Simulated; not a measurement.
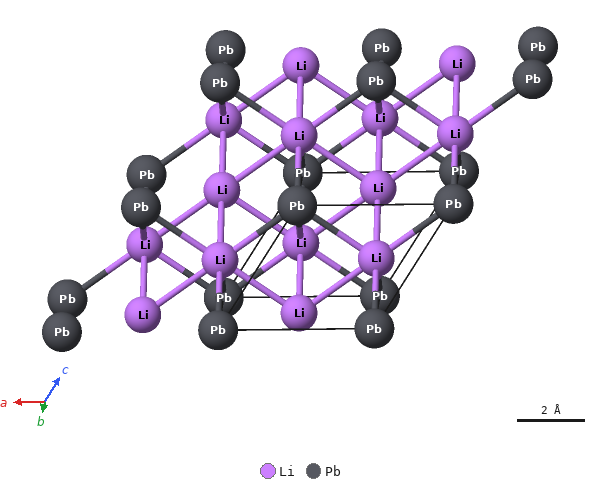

Fig. 1: The input geometry (ball-and-stick view of the cell of the calculation, repeated 2 × 1 × 2, seen at an oblique angle). An atom can appear more than once, as a periodic image. Near neighbours in the periodic cell (some may lie outside the picture): Li has 4 Li at 2.87 Å and 4 Pb at 2.87 Å; Li has 8 Li at 2.87 Å; Pb has 8 Li at 2.87 Å.

## Single-point calculation of Li3Pb

- system: Li3Pb (I4/mmm, 4 atoms in the cell)
- method: DFT r2SCAN, scalar-relativistic, plane waves, PAW, no spin polarisation

The structure derives from a Materials Project entry.

The input
```yaml
crystal:
  lattice:
    - [-2.3357422959, 2.3357422959, 3.3442915685]
    - [2.3357422959, -2.3357422959, 3.3442915685]
    - [2.3357422959, 2.3357422959, -3.3442915685]
  atoms:
    - { symbol: Li, position: [0.75, 0.25, 0.5] }
    - { symbol: Li, position: [0.25, 0.75, 0.5] }
    - { symbol: Li, position: [0.5, 0.5, 0.0] }
    - { symbol: Pb, position: [0.0, 0.0, 0.0] }
basis:
  ecutwfc: 500
  ecutrho_ratio: 4
kpoints:
  mp_grid: { grid: [10, 10, 10] }
hamiltonian:
  xc: r2scan
scf:
  occupations: { method: gaussian, width: 0.05 }
output:
  forces: true
  stress: true
  eigenvalues: true
```

Hardware: 4 threads of Arm Neoverse V1, 24 GiB of memory available, shared host.

Run as:
```bash
dft run input.yaml --threads 4 --pin off --max-ram 9216MiB --backend cpu --events-out ev --progress --plain --runs-dir out
```

What the program printed
```
Engine: dft, aarch64-unknown-linux-gnu
Pseudopotentials: kind: paw
Pseudopotential: Li, paw, valence charge 3, recommended cutoff 500 eV (meta_gga), Li.paw
Pseudopotential: Pb, paw, valence charge 14, recommended cutoff 500 eV (meta_gga), Pb.paw
Functional definition: r2SCAN
  parameter k0 = 0.174
  parameter k1 = 0.065
  parameter a1 = 4.9479
  exchange = r2scan_x(k0 = k0, k1 = k1, a1 = a1)
  correlation = r2scan_c
Crystal: 4 atoms, lattice volume = 72.982 Å³
Basis set: ecut = 500 eV, 1861 PW (Γ), exchange–correlation on 144×144×144 points (64 copies of the dense FFT grid, shifted against one another)
Bands: 16, of which v1, the nominal top of the filled ones, is band 12 counted from 1 (11 counted from 0)
Symmetry: 16 space group operations
Space group: I4/mmm (ITA 139), of the structure as read, at distance tolerance 4.2e-5 Å
k-points: 102 of 1000
Non-local potential: Li, projectors of the file, l = 0: 3, l = 1: 2, l = 2: 1
Non-local potential: Pb, projectors of the file, l = 0: 2, l = 1: 2, l = 2: 2, l = 3: 2
PAW form: soft (Blöchl's): semilocal exchange-correlation on the pseudo side does not see the compensation charge
PAW frozen core: Pb, regenerated for the run's functional (the file was generated under x = pbe(κ = 0.804, μ = 0.2195149727645171), c = pbe(β = 0.06672455060314922))
PAW one-centre angular grid: Li, 302 points (default); XC on 327 of its mesh's 2665 points in the sphere
PAW one-centre angular grid: Pb, 590 points (default); XC on 160 Gauss nodes
Initial density: superposition of atomic densities (neutral atoms: chi_scale 0, normalization atom), corrected by the library's trained network
Initial wavefunctions: pseudopotential atomic-orbital guess
Functional: x = r2scan, c = r2scan; τ floored in thin density (d = 2e-4 eV/Å³)
SCF iter   1: F=—  HF=-12537.783080 eV  |F-HF|=—  |Δ(HF+E_count)|=         —  Δρ=5.64e-3  dr2=2.22e-2  dr2_τ=1.04e-2  ethr=1.77e-3  ⟨swp⟩=6.0  Hψ=8934  notcnv=0
preconditioner: auto → Kerker (q_TF=auto, 2.251 Å⁻¹)  [metal: Δε(μ)=0.007 eV  Ē_g=15.799 eV  σ=0.050 eV  W_gap=0.08  n_scr=14 (ndim 8)  ℏωp=17.9 eV  f_vac=0.000  D(μ)=1.69/eV (n_scr^D=14)]
SCF iter   2: F=—  HF=-12537.805883 eV  |F-HF|=—  |Δ(HF+E_count)|=   2.28e-2  Δρ=2.81e-3  dr2=7.67e-3  dr2_τ=9.47e-5  ethr=9.67e-5  ⟨swp⟩=2.1  Hψ=4058  notcnv=0  defer=38
SCF iter   3: F=—  HF=-12537.805293 eV  |F-HF|=—  |Δ(HF+E_count)|=   5.90e-4  Δρ=7.56e-4  dr2=1.06e-3  dr2_τ=1.19e-5  ethr=3.34e-5  ⟨swp⟩=2.5  Hψ=2814  notcnv=0  defer=38
SCF iter   4: F=—  HF=-12537.805273 eV  |F-HF|=—  |Δ(HF+E_count)|=   1.94e-5  Δρ=2.37e-4  dr2=5.27e-5  dr2_τ=4.53e-7  ethr=4.59e-6  ⟨swp⟩=3.0  Hψ=2420  notcnv=0  defer=38
SCF iter   5: F=—  HF=-12537.805297 eV  |F-HF|=—  |Δ(HF+E_count)|=   2.37e-5  Δρ=7.48e-5  dr2=6.08e-6  dr2_τ=8.65e-8  ethr=2.29e-7  ⟨swp⟩=2.0  Hψ=2451  notcnv=0  defer=38
SCF iter   6: F=—  HF=-12537.805300 eV  |F-HF|=—  |Δ(HF+E_count)|=   3.11e-6  Δρ=2.31e-5  dr2=7.15e-7  dr2_τ=8.77e-9  ethr=2.64e-8  ⟨swp⟩=2.0  Hψ=2654  notcnv=0  defer=38
SCF iter   7: F=—  HF=-12537.805300 eV  |F-HF|=—  |Δ(HF+E_count)|=   4.02e-8  Δρ=8.36e-6  dr2=1.13e-7  dr2_τ=4.31e-10  ethr=4.35e-10  ⟨swp⟩=7.8  Hψ=7875  notcnv=0
SCF iter   8: F=-12537.805300 eV  HF=-12537.805300 eV  |F-HF|=4.84e-10  |Δ(HF+E_count)|=   5.49e-9  Δρ=1.77e-6  dr2=3.99e-9  dr2_τ=3.72e-11  ethr=4.35e-10  ⟨swp⟩=4.3  Hψ=4906  notcnv=0
SCF 1 converged in 8 iterations: F = -12537.805300 eV  dr2 = 3.99e-9
  greatest PAW one-centre occupation: 0.999 electrons in one spin orbital (limit 2), on the Li atom at site 1 (counted from 0), in its partial waves of l = 0
SCF converged after 8 iterations
Free energy (F): -12537.805300 eV
Harris-Foulkes:  -12537.805300 eV  (|F-HF|=4.84e-10)
Internal energy: -12537.803195 eV  (E = F + TS)
E sigma→0 (E₀):  -12537.804247 eV
Entropy (-TS):   -0.002106 eV (-0.526 meV/atom)
Fermi energy:    5.466873 eV
--- Per-component energies (eV) ---
  E_band       = -352.470347
  E_kinetic    = 357.632782
  E_local      = -1607.634950  (includes V_loc(G=0)·N_el)
  E_nonlocal   = 250.270570
  E_hartree    = 610.792866
  E_xc         = -238.161244
  E_vxc        = -188.903352  (∫ρ·V_xc dr)
  E_paw        = -10503.805936  (= ΣΔE_a)
  E_vpaw       = -399.143342  (= ΣTr[D̂ρ^β])
  E_aug_tail   = -0.000277  (compensation charges beyond the density's cutoff)
  E_vtau       = 13.724184  (kinetic-family band-sum trace: ∫τ·v_τ [+ j·A + Jᵃ·Aᵃ] dr)
  E_ewald      = -1407.862507
  E_core_change = 0.965502  (= ΣΔE_core)
  E_smearing   = -0.002106  (= −TS)
  E_closure    = 0.000000  (closes the sum)
  Σ components = -12537.805300   (vs F -12537.805300, Δ=0.00e0)
--- Forces (eV/Å), atoms counted from 1 ---
  atom   1  Li     0.00000000     0.00000000     0.00000000
  atom   2  Li     0.00000000     0.00000000     0.00000000
  atom   3  Li     0.00000000     0.00000000    -0.00000000
  atom   4  Pb     0.00000000     0.00000000    -0.00000000
  max |Σ_I F_I| component: 2.43e-17 eV/Å
--- Stress (GPa, compression-positive) ---
        0.452390       0.000000       0.000000
        0.000000       0.452390       0.000000
        0.000000       0.000000       0.328011
  P = ⅓ Tr σ = 0.4109 GPa (4.109 kbar)
--- Band table (eV; the first three rows and the last of 102) ---
  k-point 0: bands = ["-42.5643", "-42.0009", "-41.9930", "-11.3014", "-11.2997", "-11.2997", "-11.2572", "-11.2546", "-3.8562", "6.8584", "6.8584", "6.8839", "8.5024", "9.4273", "9.4273", "9.4598"]
  k-point 1: bands = ["-42.5642", "-42.0007", "-41.9933", "-11.2998", "-11.2983", "-11.2969", "-11.2583", "-11.2537", "-3.7736", "6.1038", "6.2945", "6.3206", "9.3938", "9.4249", "10.1325", "10.2115"]
  k-point 2: bands = ["-42.5641", "-42.0000", "-41.9940", "-11.3000", "-11.2902", "-11.2894", "-11.2620", "-11.2507", "-3.5385", "4.9553", "5.3977", "5.4266", "8.7108", "9.4190", "11.0788", "11.1545"]
  k-point 101: bands = ["-42.5637", "-41.9987", "-41.9955", "-11.3019", "-11.2692", "-11.2692", "-11.2682", "-11.2456", "-2.7468", "2.6306", "4.1312", "4.1312", "6.9209", "9.4761", "14.1719", "14.1719"]
```

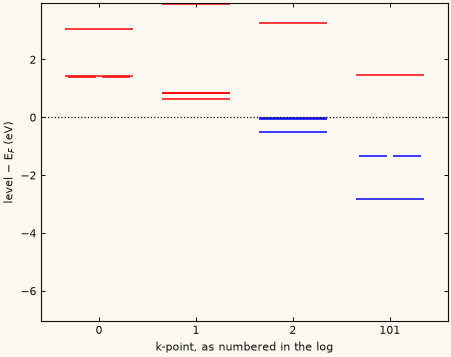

Fig. 2: Kohn–Sham levels near the Fermi level (dotted) at the few k-points that the log prints; levels within 0.02 eV of each other stand side by side. The system is metallic on the full mesh.

Results in brief

```csv
quantity,value
outcome,converged
space group (tolerance 0.01 Å),I4/mmm (139)
electrons treated,23
free energy,−12537.8053 eV
Fermi energy,5.467 eV
gap on the k-point mesh,none (metallic)
pressure,0.41 GPa
largest force (length of the vector),under 0.001 eV/Å
wall time,5.2 s (CPU time 20 s)
peak memory,0.65 GiB
```

Remarks

Spin–orbit coupling is left out, which matters for Pb.
